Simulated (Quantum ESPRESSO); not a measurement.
# Atoms in Ba₂CaTeO₆

Ba₂CaTeO₆ (space group Fm3̄m, No. 225), a = 8.389 Å. The picture shows the structure after relaxing cell and atoms with PBEsol in Quantum ESPRESSO.

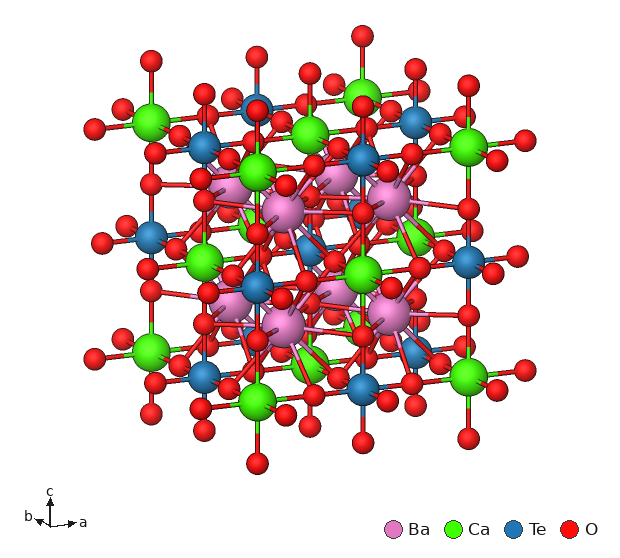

Atoms beyond the cell are drawn where they complete the neighbours of those inside.

Around each Ba lie twelve O, at the corners of a cuboctahedron, 2.97 Å away. Each Ca has six O neighbours, 2.25 Å away, at the corners of a regular octahedron. Each Te has six O neighbours, 1.95 Å away, at the corners of a regular octahedron. The BaO₁₂ cuboctahedra share faces and corners with one another. No two CaO₆ octahedra have an atom in common. Each O is bound to four Ba, one Ca and one Te. Taken together, the bonds run through the whole crystal in three dimensions.

The conventional cell holds 4 formula units in 590.3 Å³, which makes a density of 6.06 g/cm³.

Measured cost: 3.1 min on 4 MPI ranks of Arm Neoverse V2, shared host (Quantum ESPRESSO's pw.x, cell relaxation, PBEsol, Ba2CaTeO6, 10 atoms, k-mesh 4×4×4, cutoff 1142.9 eV).

[This study's Quantum ESPRESSO runs used version 7.5.]
